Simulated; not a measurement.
# AlHF (doublet): PBE, r2SCAN, PBE0, B3LYP, wB97M-V, B2PLYP, RPA-PBE over vertical spin and charge gaps, cc-pVDZ

Aim: run AlHF (doublet) with these functionals over vertical spin and charge gaps, and hold them against the top wave-function level at the same points.

Program: an electronic-structure code, Gaussian basis. Level of theory: cc-pVDZ, all electrons in the functionals, frozen cores in the correlation of double hybrids and RPA. These are calculated values, not measurements.

To be run: PBE, r2SCAN, PBE0, B3LYP, wB97M-V, B2PLYP, RPA-PBE, at charge 0, doublet; charge 0, quartet; charge 1, singlet; charge 1, triplet.

14 further runs of the same task are left out: 10 for a known fault of the program, 4 set aside as unsound or not needed.

### 1 What is computed

The geometry is a PBE0/def2-TZVP stationary point (not a proven minimum).

3 atoms, charge 0, spin multiplicity 2.

Atoms are counted from 1 here; the program's logs count them from 0.

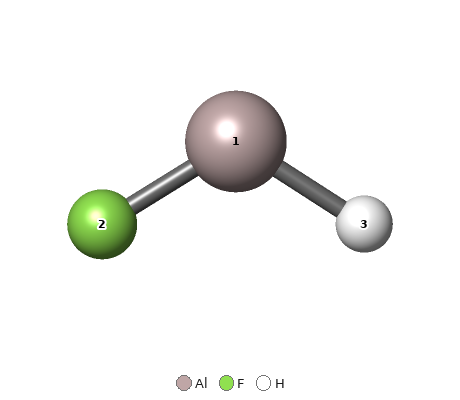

The structure; aluminium light grey, fluorine green, hydrogen white; atoms are numbered from 1 in the order of the file.

No dispersion term is added; wB97M-V holds VV10 nonlocal correlation. B3LYP takes the VWN-RPA correlation.

The geometry shown and the zero of energy belong to the point charge 0, doublet. The yardstick, UCCSDTQ, and other wave-function levels (R restricted, U unrestricted, valence and pair active spaces) come from earlier runs.

### 2 PBE, charge 0, doublet

Input file in.yaml:

```yaml
crystal:
  periodic: [false, false, false]
  atoms:
    - {symbol: Al, position_ang: [0.000000, -0.115297, 0.645226]}
    - {symbol: F, position_ang: [0.000000, 0.098231, -0.996846]}
    - {symbol: H, position_ang: [0.000000, 1.234843, 1.517246]}
basis:
  gaussian: {orbitals: cc-pVDZ}
magnetization: {spin_polarized: true, initial_magnetization: 1}
hamiltonian: {xc: {name: PBE}}
output: {orbitals: {seedname: orbitals}}
```

Run with:

```sh
> dft run in.yaml --threads 1 --pin off --events-out ev --progress --plain --max-ram 4096MiB --backend cpu
```

What it wrote:

```text
Functional definition: PBE
  name "PBE"
  cite "Perdew, Burke & Ernzerhof, Phys. Rev. Lett. 77, 3865 (1996) doi:10.1103/PhysRevLett.77.3865"
  parent pbe
  parameter kappa = 0.804
  parameter beta = 0.06672455060314922
  exchange = pbe_x(kappa = kappa, mu = beta*pi^2/3)
  correlation = pbe_c(beta = beta)
447 factors; their error is unknown
mean field evaluation 1: about -9321.3542 eV, gradient 2.7e1 eV
mean field evaluation 2: about -9292.0116 eV, gradient 9.4e1 eV
mean field evaluation 4: about -9323.9133 eV, gradient 3.2e0 eV
mean field evaluation 8: about -9323.9675 eV, gradient 1.5e-2 eV
mean field -9323.96751908 eV, -342.6494863142 hartree, gradient 5.8e-5 eV, S^2 0.752263; 0 other end points of the search recorded, 0 dependent functions left out
reference -9323.96755424 eV, -342.6494876063 hartree; 12, 11 occupied and 25, 26 virtual orbitals, 447 factors
Total energy: -9323.96755424 eV, -342.6494876063 hartree
```

Run time: 0.52 s. Hardware: 1 thread of AMD EPYC 7R13, shared host.

From the report: ⟨S²⟩ of the determinant 0.752 (pure doublet: 0.75).

### 3 PBE, charge 0, quartet

Changes to in.yaml since step 2:

```diff
@@ -8,3 +8,3 @@
   gaussian: {orbitals: cc-pVDZ}
-magnetization: {spin_polarized: true, initial_magnetization: 1}
+magnetization: {spin_polarized: true, initial_magnetization: 3}
 hamiltonian: {xc: {name: PBE}}
```

The command is unchanged.

What it wrote (excerpt; [...] marks lines left out):

```text
Functional definition: PBE
  name "PBE"
  cite "Perdew, Burke & Ernzerhof, Phys. Rev. Lett. 77, 3865 (1996) doi:10.1103/PhysRevLett.77.3865"
  parent pbe
[...]
447 factors; their error is unknown
[...]
mean field -9318.19427278 eV, -342.4373234258 hartree, gradient 1.5e-5 eV, S^2 3.751847; 4 other end points of the search recorded, 0 dependent functions left out
reference -9318.19431082 eV, -342.4373248238 hartree; 13, 10 occupied and 24, 27 virtual orbitals, 447 factors
Total energy: -9318.19431082 eV, -342.4373248238 hartree
```

Wall time 1.5 s (1 thread of AMD EPYC 7R13, shared host).

From the report: ⟨S²⟩ of the determinant 3.752 (pure quartet: 3.75).

From charge 0, doublet: +5.773 eV.

### 4 PBE, charge 1, singlet

Changes to in.yaml since step 3:

```diff
@@ -8,3 +8,3 @@
   gaussian: {orbitals: cc-pVDZ}
-magnetization: {spin_polarized: true, initial_magnetization: 3}
+total_charge: 1
 hamiltonian: {xc: {name: PBE}}
```

The command is unchanged.

What it wrote (excerpt; [...] marks lines left out):

```text
Functional definition: PBE
  name "PBE"
  cite "Perdew, Burke & Ernzerhof, Phys. Rev. Lett. 77, 3865 (1996) doi:10.1103/PhysRevLett.77.3865"
  parent pbe
[...]
447 factors; their error is unknown
[...]
mean field -9315.48820720 eV, -342.3378773498 hartree, gradient 7.6e-5 eV, S^2 0.000000; 0 other end points of the search recorded, 0 dependent functions left out
reference -9315.48824285 eV, -342.3378786599 hartree; 11, 11 occupied and 26, 26 virtual orbitals, 447 factors
Total energy: -9315.48824285 eV, -342.3378786599 hartree
```

Run time: 0.34 s. Hardware: 1 thread of AMD EPYC 7R13, shared host.

From charge 0, doublet: +8.479 eV.

### 5 PBE, charge 1, triplet

Changes to in.yaml since step 4:

```diff
@@ -9,2 +9,3 @@
 total_charge: 1
+magnetization: {spin_polarized: true, initial_magnetization: 2}
 hamiltonian: {xc: {name: PBE}}
```

The command is unchanged.

What it wrote (excerpt; [...] marks lines left out):

```text
Functional definition: PBE
  name "PBE"
  cite "Perdew, Burke & Ernzerhof, Phys. Rev. Lett. 77, 3865 (1996) doi:10.1103/PhysRevLett.77.3865"
  parent pbe
[...]
447 factors; their error is unknown
[...]
mean field -9311.81047560 eV, -342.2027232064 hartree, gradient 6.1e-5 eV, S^2 2.003944; 4 other end points of the search recorded, 0 dependent functions left out
reference -9311.81051070 eV, -342.2027244963 hartree; 12, 10 occupied and 25, 27 virtual orbitals, 447 factors
Total energy: -9311.81051070 eV, -342.2027244963 hartree
```

It took 1.6 s on 1 thread of AMD EPYC 7R13, shared host.

From the report: ⟨S²⟩ of the determinant 2.004 (pure triplet: 2.00).

From charge 0, doublet: +12.157 eV.

### 6 r2SCAN, charge 0, doublet

Input file in.yaml:

```yaml
crystal:
  periodic: [false, false, false]
  atoms:
    - {symbol: Al, position_ang: [0.000000, -0.115297, 0.645226]}
    - {symbol: F, position_ang: [0.000000, 0.098231, -0.996846]}
    - {symbol: H, position_ang: [0.000000, 1.234843, 1.517246]}
basis:
  gaussian: {orbitals: cc-pVDZ}
magnetization: {spin_polarized: true, initial_magnetization: 1}
hamiltonian: {xc: {name: r2SCAN}}
output: {forces: true}
```

Same command.

What it wrote:

```text
Functional definition: r2SCAN
  name "r2SCAN"
  cite "Furness, Kaplan, Ning, Perdew & Sun, J. Phys. Chem. Lett. 11, 8208 (2020) doi:10.1021/acs.jpclett.0c02405"
  cite "Furness, Kaplan, Ning, Perdew & Sun, J. Phys. Chem. Lett. 11, 9248 (2020) doi:10.1021/acs.jpclett.0c03077"
  parent r2scan
  parameter k0 = 0.174
  parameter k1 = 0.065
  parameter a1 = 4.9479
  exchange = r2scan_x(k0 = k0, k1 = k1, a1 = a1)
  correlation = r2scan_c
447 factors; their error is unknown
mean field evaluation 1: about -9326.2141 eV, gradient 2.6e1 eV
mean field evaluation 2: about -9310.9864 eV, gradient 7.1e1 eV
mean field evaluation 4: about -9328.5482 eV, gradient 1.6e0 eV
mean field evaluation 8: about -9328.5451 eV, gradient 1.6e-2 eV
mean field -9328.54511656 eV, -342.8177099185 hartree, gradient 2.9e-5 eV, S^2 0.754561; 0 other end points of the search recorded, 0 dependent functions left out
the calculation of the forces begins
reference -9328.54513085 eV, -342.8177104436 hartree; 12, 11 occupied and 25, 26 virtual orbitals, 447 factors
Total energy: -9328.54513085 eV, -342.8177104436 hartree
Atom 0 at     0.000000    -0.115297     0.645226 Å, force    -0.000000    -0.301562     1.222556 eV/Å
Atom 1 at     0.000000     0.098231    -0.996846 Å, force     0.000000     0.180367    -1.284635 eV/Å
Atom 2 at     0.000000     1.234843     1.517246 Å, force     0.000000     0.121195     0.062080 eV/Å
Dipole moment:     0.000000    -0.119959     0.301598 e Å
```

Wall time 1.4 s (1 thread of AMD EPYC 7R13, shared host).

From the report: ⟨S²⟩ of the determinant 0.755 (pure doublet: 0.75).

### 7 r2SCAN, charge 0, quartet

Changes to in.yaml since step 6:

```diff
@@ -8,3 +8,3 @@
   gaussian: {orbitals: cc-pVDZ}
-magnetization: {spin_polarized: true, initial_magnetization: 1}
+magnetization: {spin_polarized: true, initial_magnetization: 3}
 hamiltonian: {xc: {name: r2SCAN}}
```

The command is unchanged.

What it wrote:

```text
Functional definition: r2SCAN
  name "r2SCAN"
  cite "Furness, Kaplan, Ning, Perdew & Sun, J. Phys. Chem. Lett. 11, 8208 (2020) doi:10.1021/acs.jpclett.0c02405"
  cite "Furness, Kaplan, Ning, Perdew & Sun, J. Phys. Chem. Lett. 11, 9248 (2020) doi:10.1021/acs.jpclett.0c03077"
  parent r2scan
  parameter k0 = 0.174
  parameter k1 = 0.065
  parameter a1 = 4.9479
  exchange = r2scan_x(k0 = k0, k1 = k1, a1 = a1)
  correlation = r2scan_c
447 factors; their error is unknown
mean field evaluation 1: about -9321.2868 eV, gradient 2.1e1 eV
mean field evaluation 2: about -9303.7829 eV, gradient 6.4e1 eV
mean field evaluation 4: about -9322.6396 eV, gradient 6.0e0 eV
mean field evaluation 8: about -9322.8329 eV, gradient 6.0e-2 eV
mean field evaluation 16: about -9316.0632 eV, gradient 2.8e1 eV
mean field evaluation 32: about -9322.8329 eV, gradient 5.3e-5 eV
mean field -9322.83289253 eV, -342.6077895576 hartree, gradient 2.7e-5 eV, S^2 3.753461; 4 other end points of the search recorded, 0 dependent functions left out
the calculation of the forces begins
reference -9322.83290809 eV, -342.6077901291 hartree; 13, 10 occupied and 24, 27 virtual orbitals, 447 factors
Total energy: -9322.83290809 eV, -342.6077901291 hartree
Atom 0 at     0.000000    -0.115297     0.645226 Å, force    -0.000000    -3.842687     1.034407 eV/Å
Atom 1 at     0.000000     0.098231    -0.996846 Å, force     0.000000     0.951264    -2.072764 eV/Å
Atom 2 at     0.000000     1.234843     1.517246 Å, force     0.000000     2.891423     1.038356 eV/Å
Dipole moment:     0.000000     0.321377     0.421942 e Å
```

Wall time 4.1 s (1 thread of AMD EPYC 7R13, shared host).

From the report: ⟨S²⟩ of the determinant 3.753 (pure quartet: 3.75).

From charge 0, doublet: +5.712 eV.

### 8 r2SCAN, charge 1, singlet

Changes to in.yaml since step 7:

```diff
@@ -8,4 +8,3 @@
   gaussian: {orbitals: cc-pVDZ}
-magnetization: {spin_polarized: true, initial_magnetization: 3}
+total_charge: 1
 hamiltonian: {xc: {name: r2SCAN}}
-output: {forces: true}
```

Same command.

What it wrote (excerpt; [...] marks lines left out):

```text
Functional definition: r2SCAN
  name "r2SCAN"
  cite "Furness, Kaplan, Ning, Perdew & Sun, J. Phys. Chem. Lett. 11, 8208 (2020) doi:10.1021/acs.jpclett.0c02405"
  cite "Furness, Kaplan, Ning, Perdew & Sun, J. Phys. Chem. Lett. 11, 9248 (2020) doi:10.1021/acs.jpclett.0c03077"
  parent r2scan
[...]
447 factors; their error is unknown
[...]
mean field -9319.88830153 eV, -342.4995778340 hartree, gradient 1.1e-5 eV, S^2 0.000000; 0 other end points of the search recorded, 0 dependent functions left out
reference -9319.88831290 eV, -342.4995782518 hartree; 11, 11 occupied and 26, 26 virtual orbitals, 447 factors
Total energy: -9319.88831290 eV, -342.4995782518 hartree
```

Run time: 0.74 s. Hardware: 1 thread of AMD EPYC 7R13, shared host.

From charge 0, doublet: +8.657 eV.

### 9 r2SCAN, charge 1, triplet

Changes to in.yaml since step 8:

```diff
@@ -9,2 +9,3 @@
 total_charge: 1
+magnetization: {spin_polarized: true, initial_magnetization: 2}
 hamiltonian: {xc: {name: r2SCAN}}
```

Launched as before.

What it wrote (excerpt; [...] marks lines left out):

```text
Functional definition: r2SCAN
  name "r2SCAN"
  cite "Furness, Kaplan, Ning, Perdew & Sun, J. Phys. Chem. Lett. 11, 8208 (2020) doi:10.1021/acs.jpclett.0c02405"
  cite "Furness, Kaplan, Ning, Perdew & Sun, J. Phys. Chem. Lett. 11, 9248 (2020) doi:10.1021/acs.jpclett.0c03077"
  parent r2scan
[...]
447 factors; their error is unknown
[...]
mean field -9316.32891044 eV, -342.3687726242 hartree, gradient 9.1e-6 eV, S^2 2.007310; 4 other end points of the search recorded, 0 dependent functions left out
reference -9316.32892538 eV, -342.3687731733 hartree; 12, 10 occupied and 25, 27 virtual orbitals, 447 factors
Total energy: -9316.32892538 eV, -342.3687731733 hartree
```

Run time: 4 s. Hardware: 1 thread of AMD EPYC 7R13, shared host.

From the report: ⟨S²⟩ of the determinant 2.007 (pure triplet: 2.00).

From charge 0, doublet: +12.216 eV.

### 10 PBE0, charge 0, doublet

Changes to in.yaml since step 9:

```diff
@@ -8,4 +8,4 @@
   gaussian: {orbitals: cc-pVDZ}
-total_charge: 1
-magnetization: {spin_polarized: true, initial_magnetization: 2}
-hamiltonian: {xc: {name: r2SCAN}}
+magnetization: {spin_polarized: true, initial_magnetization: 1}
+hamiltonian: {xc: {name: PBE0}}
+output: {forces: true, orbitals: {seedname: orbitals}}
```

Launched as before.

What it wrote:

```text
Functional definition: PBE0
  name "PBE0"
  cite "Adamo & Barone, J. Chem. Phys. 110, 6158 (1999) doi:10.1063/1.478522"
  cite "Perdew, Burke & Ernzerhof, Phys. Rev. Lett. 77, 3865 (1996) doi:10.1103/PhysRevLett.77.3865"
  parent pbe
  parameter a = 0.25
  parameter kappa = 0.804
  parameter beta = 0.06672455060314922
  exchange = (1 - a)*pbe_x(kappa = kappa, mu = beta*pi^2/3) + a*exact_x
  correlation = pbe_c(beta = beta)
353 factors; integrals over basis functions are off by at most 1.1e-3 eV
mean field evaluation 1: about -9322.4344 eV, gradient 2.5e1 eV
mean field evaluation 2: about -9316.8038 eV, gradient 4.9e1 eV
mean field evaluation 4: about -9324.6100 eV, gradient 5.3e-1 eV
mean field evaluation 8: about -9324.6488 eV, gradient 3.7e-2 eV
mean field evaluation 16: about -9324.6488 eV, gradient 8.7e-5 eV
mean field -9324.64884215 eV, -342.6745244751 hartree, gradient 8.7e-5 eV, S^2 0.753319; 0 other end points of the search recorded, 0 dependent functions left out
the calculation of the forces begins
reference -9324.64886869 eV, -342.6745254503 hartree; 12, 11 occupied and 25, 26 virtual orbitals, 353 factors
Total energy: -9324.64886869 eV, -342.6745254503 hartree
Atom 0 at     0.000000    -0.115297     0.645226 Å, force    -0.000000    -0.305757     1.191219 eV/Å
Atom 1 at     0.000000     0.098231    -0.996846 Å, force     0.000000     0.174492    -1.263622 eV/Å
Atom 2 at     0.000000     1.234843     1.517246 Å, force    -0.000000     0.131265     0.072403 eV/Å
Dipole moment:     0.000000    -0.115870     0.323741 e Å
```

It took 0.88 s on 1 thread of AMD EPYC 7R13, shared host.

From the report: ⟨S²⟩ of the determinant 0.753 (pure doublet: 0.75).

### 11 PBE0, charge 0, quartet

Changes to in.yaml since step 10:

```diff
@@ -8,3 +8,3 @@
   gaussian: {orbitals: cc-pVDZ}
-magnetization: {spin_polarized: true, initial_magnetization: 1}
+magnetization: {spin_polarized: true, initial_magnetization: 3}
 hamiltonian: {xc: {name: PBE0}}
```

Same command.

What it wrote:

```text
Functional definition: PBE0
  name "PBE0"
  cite "Adamo & Barone, J. Chem. Phys. 110, 6158 (1999) doi:10.1063/1.478522"
  cite "Perdew, Burke & Ernzerhof, Phys. Rev. Lett. 77, 3865 (1996) doi:10.1103/PhysRevLett.77.3865"
  parent pbe
  parameter a = 0.25
  parameter kappa = 0.804
  parameter beta = 0.06672455060314922
  exchange = (1 - a)*pbe_x(kappa = kappa, mu = beta*pi^2/3) + a*exact_x
  correlation = pbe_c(beta = beta)
353 factors; integrals over basis functions are off by at most 1.1e-3 eV
mean field evaluation 1: about -9317.3054 eV, gradient 1.9e1 eV
mean field evaluation 2: about -9309.5726 eV, gradient 4.7e1 eV
mean field evaluation 4: about -9318.7124 eV, gradient 8.9e-1 eV
mean field evaluation 8: about -9318.7850 eV, gradient 3.2e-1 eV
mean field evaluation 16: about -9318.7865 eV, gradient 1.5e-4 eV
mean field -9318.78645211 eV, -342.4590856145 hartree, gradient 1.8e-5 eV, S^2 3.752117; 0 other end points of the search recorded, 0 dependent functions left out
the calculation of the forces begins
reference -9318.78648087 eV, -342.4590866715 hartree; 13, 10 occupied and 24, 27 virtual orbitals, 353 factors
Total energy: -9318.78648087 eV, -342.4590866715 hartree
Atom 0 at     0.000000    -0.115297     0.645226 Å, force    -0.000000    -3.968215     0.554054 eV/Å
Atom 1 at     0.000000     0.098231    -0.996846 Å, force     0.000000     0.868286    -1.782017 eV/Å
Atom 2 at     0.000000     1.234843     1.517246 Å, force    -0.000000     3.099929     1.227962 eV/Å
Dipole moment:     0.000000     0.345060     0.486746 e Å
```

It took 1 s on 1 thread of AMD EPYC 7R13, shared host.

From the report: ⟨S²⟩ of the determinant 3.752 (pure quartet: 3.75).

From charge 0, doublet: +5.862 eV.

(Continued in part 2 of 3.)
